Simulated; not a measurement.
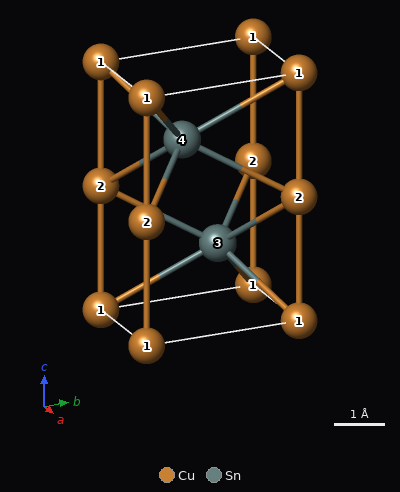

*The input geometry (ball-and-stick view of the cell of the calculation, seen slightly off an axis; atoms are numbered from 1 in the order of the input). An atom can appear more than once, as a periodic image.*

## Single-point calculation, with input and output: CuSn

CuSn (P6₃/mmc, 4 atoms in the cell), computed with DFT LDA, scalar-relativistic, plane waves, PAW, no spin polarisation.

The structure derives from an entry of the Crystallography Open Database. Figures and captions count atoms from 1; the log counts them from 0 in places.

**Input**
```yaml
crystal:
  lattice:
    - [4.1900015407, 0.0, 0.0]
    - [-2.0950007704, 3.6286477762, 0.0]
    - [0.0, 0.0, 5.086]
  atoms:
    - { symbol: Cu, position: [0.0, 0.0, 0.0] }
    - { symbol: Cu, position: [0.0, 0.0, 0.5] }
    - { symbol: Sn, position: [0.3333333333, 0.6666666667, 0.25] }
    - { symbol: Sn, position: [0.6666666667, 0.3333333333, 0.75] }
basis:
  ecutwfc: 420
kpoints:
  mp_grid: { grid: [6, 6, 4] }
hamiltonian:
  xc: lda
scf:
  occupations: { method: gaussian, width: 0.1 }
output:
  forces: true
  stress: true
  eigenvalues: true
```

Command:
```bash
dft run input.yaml --threads 1 --pin off --max-ram 3072MiB --backend cpu --events-out ev --progress --plain --runs-dir out
```

**What the program printed**
```
Engine: dft, x86_64-unknown-linux-gnu
Pseudopotentials: kind: paw
Pseudopotential: Cu, paw, valence charge 19, recommended cutoff 420 eV (normal), Cu.paw
Pseudopotential: Sn, paw, valence charge 14, recommended cutoff 420 eV (normal), Sn.paw
Functional definition: SPW92
  exchange = slater_x
  correlation = pw_c
Crystal: 4 atoms, lattice volume = 77.328 Å³
Basis set: ecut = 420 eV, 1487 PW (Γ)
Bands: 40, of which v1, the nominal top of the filled ones, is band 33 counted from 1 (32 counted from 0)
Symmetry: 24 space group operations
Space group: P63/mmc (ITA 194), of the structure as read, at distance tolerance 4.3e-5 Å
k-points: 21 of 144
Non-local potential: Cu, projectors of the file, l = 0: 3, l = 1: 2, l = 2: 3, l = 3: 1
Non-local potential: Sn, projectors of the file, l = 0: 2, l = 1: 2, l = 2: 2, l = 3: 2
PAW form: soft (Blöchl's): semilocal exchange-correlation on the pseudo side does not see the compensation charge
PAW frozen core: Cu, regenerated for the run's functional, and the local potential with it (the file was generated under x = pbe(κ = 0.804, μ = 0.2195149727645171), c = pbe(β = 0.06672455060314922))
PAW frozen core: Sn, regenerated for the run's functional, and the local potential with it (the file was generated under x = pbe(κ = 0.804, μ = 0.2195149727645171), c = pbe(β = 0.06672455060314922))
PAW one-centre angular grid: Cu, 590 points (default); XC on 64 Gauss nodes
PAW one-centre angular grid: Sn, 590 points (default); XC on 64 Gauss nodes
Initial density: superposition of atomic densities (neutral atoms: chi_scale 0, normalization atom), corrected by the library's trained network
Initial wavefunctions: pseudopotential atomic-orbital guess
Functional: x = slater, c = lda
SCF iter   1: F=—  HF=-24870.511356 eV  |F-HF|=—  |Δ(HF+E_count)|=         —  Δρ=1.29e-2  dr2=5.71e-2  ethr=1.77e-3  ⟨swp⟩=6.4  Hψ=3313  notcnv=0  defer=9
preconditioner: auto → LDOS  [metal: Δε(μ)=0.012 eV  Ē_g=15.133 eV  σ=0.100 eV  W_gap=0.07  n_scr=22 (ndim 8)  ℏωp=29.9 eV  f_vac=0.014  D(μ)=3.10/eV (n_scr^D=22)  β→1.0]
SCF iter   2: F=—  HF=-24870.552214 eV  |F-HF|=—  |Δ(HF+E_count)|=   4.09e-2  Δρ=2.19e-2  dr2=2.01e-1  ethr=8.65e-5  ⟨swp⟩=2.0  Hψ=1799  notcnv=0  defer=49
SCF iter   3: F=—  HF=-24870.499561 eV  |F-HF|=—  |Δ(HF+E_count)|=   5.27e-2  Δρ=6.07e-3  dr2=1.77e-2  ethr=8.65e-5  ⟨swp⟩=2.0  Hψ=1582  notcnv=0  defer=49
SCF iter   4: F=—  HF=-24870.496437 eV  |F-HF|=—  |Δ(HF+E_count)|=   3.12e-3  Δρ=1.99e-3  dr2=2.00e-3  ethr=2.68e-5  ⟨swp⟩=2.4  Hψ=1351  notcnv=0  defer=12
SCF iter   5: F=—  HF=-24870.496098 eV  |F-HF|=—  |Δ(HF+E_count)|=   3.39e-4  Δρ=5.92e-4  dr2=2.29e-4  ethr=3.03e-6  ⟨swp⟩=2.1  Hψ=915  notcnv=0  defer=12
SCF iter   6: F=—  HF=-24870.496052 eV  |F-HF|=—  |Δ(HF+E_count)|=   4.61e-5  Δρ=4.79e-5  dr2=1.42e-6  ethr=3.47e-7  ⟨swp⟩=2.0  Hψ=1038  notcnv=0  defer=12
SCF iter   7: F=—  HF=-24870.496055 eV  |F-HF|=—  |Δ(HF+E_count)|=   3.35e-6  Δρ=8.99e-6  dr2=3.98e-8  ethr=1.52e-10  ⟨swp⟩=7.5  Hψ=4268  notcnv=0
SCF iter   8: F=-24870.496055 eV  HF=-24870.496055 eV  |F-HF|=1.16e-10  |Δ(HF+E_count)|=   4.23e-9  Δρ=1.08e-6  dr2=5.59e-10  ethr=6.04e-11  ⟨swp⟩=2.5  Hψ=2865  notcnv=0
SCF 1 converged in 8 iterations: F = -24870.496055 eV  dr2 = 5.59e-10
  greatest PAW one-centre occupation: 1.000 electrons in one spin orbital (limit 2), on the Cu atom at site 0 (counted from 0), in its partial waves of l = 0
SCF converged after 8 iterations
Free energy (F): -24870.496055 eV
Harris-Foulkes:  -24870.496055 eV  (|F-HF|=1.16e-10)
Internal energy: -24870.480733 eV  (E = F + TS)
E sigma→0 (E₀):  -24870.488394 eV
Entropy (-TS):   -0.015322 eV (-3.831 meV/atom)
Fermi energy:    12.437002 eV
--- Per-component energies (eV) ---
  E_band       = -1014.266892
  E_kinetic    = 977.037814
  E_local      = -11822.286327  (includes V_loc(G=0)·N_el)
  E_nonlocal   = 733.168651
  E_hartree    = 5572.198722
  E_xc         = -935.776308
  E_vxc        = -427.903783  (∫ρ·V_xc dr)
  E_paw        = -11178.659683  (= ΣΔE_a)
  E_vpaw       = -1618.679142  (= ΣTr[D̂ρ^β])
  E_aug_tail   = 0.000457  (compensation charges beyond the density's cutoff)
  E_ewald      = -8217.913174
  E_core_change = 1.749117  (= ΣΔE_core)
  E_smearing   = -0.015322  (= −TS)
  E_closure    = -0.000000  (closes the sum)
  Σ components = -24870.496055   (vs F -24870.496055, Δ=0.00e0)
--- Forces (eV/Å), atoms counted from 1 ---
  atom   1  Cu     0.00000000     0.00000000     0.00000000
  atom   2  Cu    -0.00000000     0.00000000     0.00000000
  atom   3  Sn    -0.00000000     0.00000000     0.00000000
  atom   4  Sn     0.00000000    -0.00000000     0.00000000
  max |Σ_I F_I| component: 4.63e-18 eV/Å
--- Stress (GPa, compression-positive) ---
       -6.508409       0.000000       0.000000
        0.000000      -6.508409       0.000000
        0.000000       0.000000      -6.898486
  P = ⅓ Tr σ = -6.6384 GPa (-66.384 kbar)
--- Band table (eV; the first three rows and the last of 21) ---
  k-point 0: bands = ["-99.9169", "-99.9118", "-57.7430", "-57.7430", "-57.7379", "-57.7376", "-57.7376", "-57.6770", "-8.9359", "-8.9359", "-8.9057", "-8.8771", "-8.8771", "-8.8719", "-8.8719", "-8.8584", "-8.8375", "-8.8375", "1.5099", "6.5918", "7.4647", "8.1223", "8.1642", "8.1642", "8.7223", "8.7223", "9.1134", "9.1134", "9.6207", "9.6207", "11.0530", "13.4643", "13.4643", "14.5907", "14.5907", "15.7006", "15.9432", "17.9566", "19.5311", "19.5311"]
  k-point 1: bands = ["-99.9162", "-99.9126", "-57.7422", "-57.7422", "-57.7384", "-57.7384", "-57.7291", "-57.6859", "-8.9352", "-8.9352", "-8.8978", "-8.8925", "-8.8925", "-8.8643", "-8.8628", "-8.8628", "-8.8323", "-8.8323", "1.8794", "4.7305", "8.3006", "8.3006", "8.3328", "8.8202", "8.8202", "8.8429", "8.9897", "8.9897", "9.4160", "9.4160", "11.7079", "13.8635", "13.8635", "14.6697", "14.6697", "15.8097", "16.1802", "16.9557", "18.4925", "18.4925"]
  k-point 2: bands = ["-99.9144", "-99.9144", "-57.7403", "-57.7403", "-57.7403", "-57.7403", "-57.7075", "-57.7075", "-8.9212", "-8.9212", "-8.9212", "-8.9212", "-8.8800", "-8.8800", "-8.8404", "-8.8404", "-8.8404", "-8.8404", "2.9743", "2.9743", "8.6470", "8.6470", "8.6470", "8.6470", "8.8093", "8.8093", "9.0746", "9.0746", "9.0746", "9.0746", "13.9538", "13.9538", "14.5489", "14.5489", "14.5489", "14.5489", "16.8165", "16.8165", "17.7604", "17.7604"]
  k-point 20: bands = ["-99.9144", "-99.9144", "-57.7404", "-57.7404", "-57.7404", "-57.7404", "-57.7075", "-57.7075", "-8.9121", "-8.9121", "-8.8959", "-8.8959", "-8.8638", "-8.8638", "-8.8622", "-8.8622", "-8.8490", "-8.8490", "5.0355", "5.0355", "7.8345", "7.8345", "7.9176", "7.9176", "8.8404", "8.8404", "9.0504", "9.0504", "9.1105", "9.1105", "9.6775", "9.6775", "10.0801", "10.0801", "17.7525", "17.7525", "19.8970", "19.8970", "20.2238", "20.2238"]
```

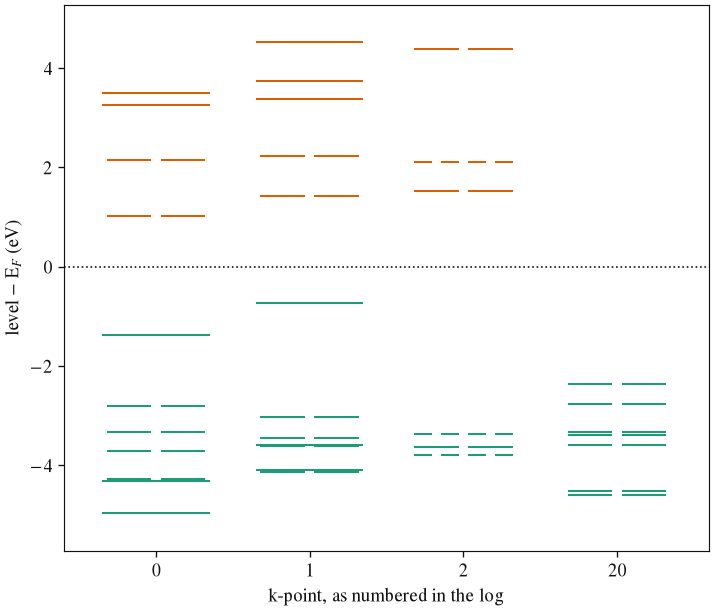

*Kohn–Sham levels near the Fermi level (dotted) at the few k-points that the log prints; levels within 0.02 eV of each other stand side by side.*

The system is metallic on the full mesh.

**Key numbers**

| quantity | value |
| --- | --- |
| outcome | converged |
| space group (tolerance 0.01 Å) | P6₃/mmc (194) |
| electrons treated | 66 |
| free energy | −24870.4961 eV |
| Fermi energy | 12.437 eV |
| gap on the k-point mesh | none (metallic) |
| pressure | −6.64 GPa |
| largest force (length of the vector) | under 0.001 eV/Å |
| hardware | 1 thread of Intel Xeon @ 2.50GHz (Skylake/Cascade Lake), 189 GiB of memory available, shared host |
| wall time | 11 s |
| peak memory | 0.37 GiB |

**Notes**

The cell is under a tension of 6.6 GPa at this level, so it is not at its equilibrium volume.
